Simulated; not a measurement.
# PtSe₂: valence photoemission at four photon energies

Sudovikovite (PtSe₂) (space group P3̄m1, No. 164); a = 3.724 Å and c = 5.062 Å. Computed with PBE (a plane-wave cutoff of 420 eV and 12 × 12 × 6 k-points); the density of states was taken on 12 × 12 × 8 k-points. Each shell's density of states is weighted with its atomic cross section and broadened (Gaussian of 0.35 eV, Lorentzian of 0.2 eV growing by 0.08 eV per eV of depth).

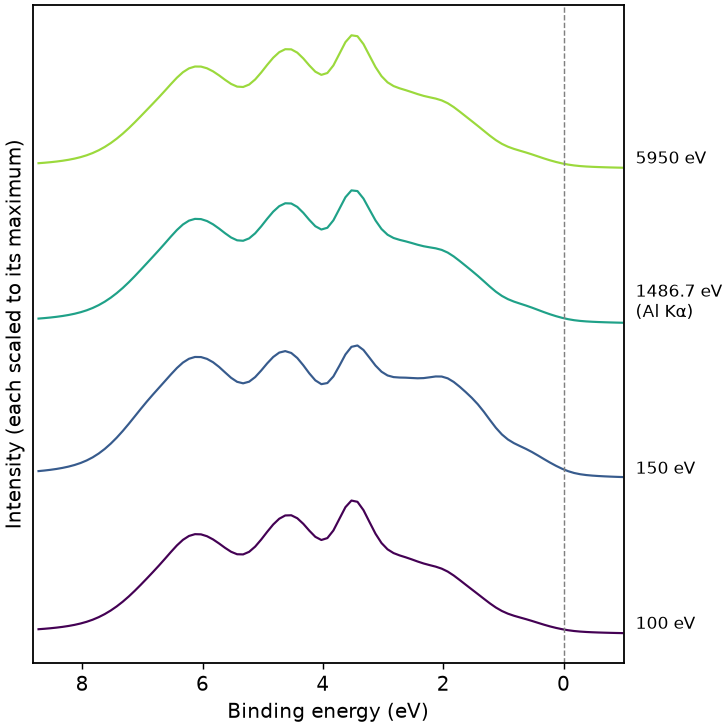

Shares of the plotted intensity:

```
    photon energy  Pt 5d (%)  Se 4p (%)
           100 eV         83         14
           150 eV         49         45
1486.7 eV (Al Kα)         74         23
          5950 eV         78         17
```

Another strong line lies outside the plot: Se 4s at 13.8 eV (with 150 eV photons).

Measured spectra hold satellites and a background too, and their peaks are shifted by self-energy effects. Spin–orbit coupling is left out; with Pt it would split and shift some states.

The run (SCF, fields at the nuclei and DOS, PBE, PtSe2, 3 atoms, k-mesh 12×12×6, cutoff 420 eV, dense mesh 12×12×8) took 12 s on 2 threads of Arm Neoverse V1, shared host.
